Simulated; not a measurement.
# Relaxation around a Sb interstitial in Ba₂Sb₂O₇

A Sb interstitial in Ba₂Sb₂O₇, a crystal with space group Imma: charge state +2, in a supercell of 23 atoms whose total spin moment was set to 1 μB. The atoms were relaxed with LDA.

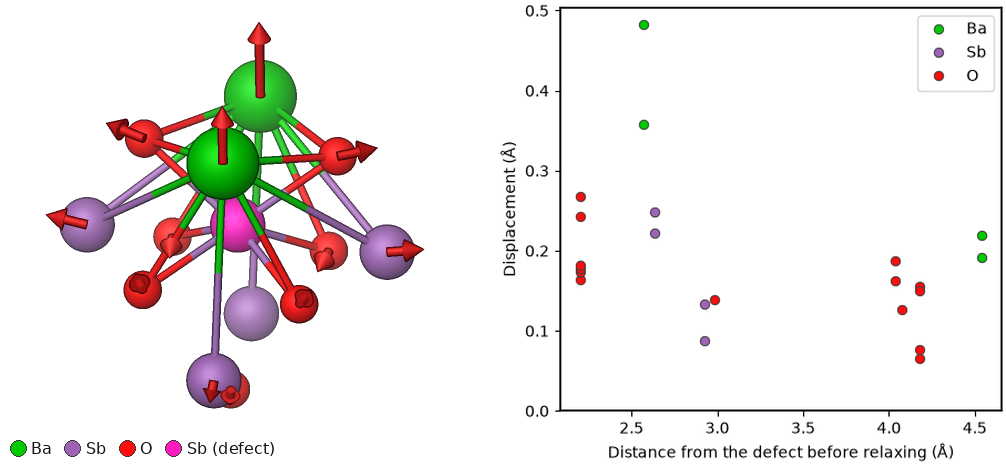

Left: the surroundings of the defect before relaxing, with arrows 3 times as long as the displacements. Right: how far each other atom moves.

The nearest neighbours of the Sb atom are six O. Some of them move toward it and others away: O from 2.20 Å to 2.10–2.43 Å. The largest displacement of another atom is 0.48 Å; beyond 3.8 Å, half the shortest distance between a defect and its periodic image, no atom moves by more than 0.22 Å.

Measured cost: 33 s on 4 threads of Arm Neoverse V2, shared host (relaxation of atoms, LDA, spin-polarised, Ba4Sb5O14, 23 atoms, charge +2, k-mesh 1×1×1, cutoff 420 eV).
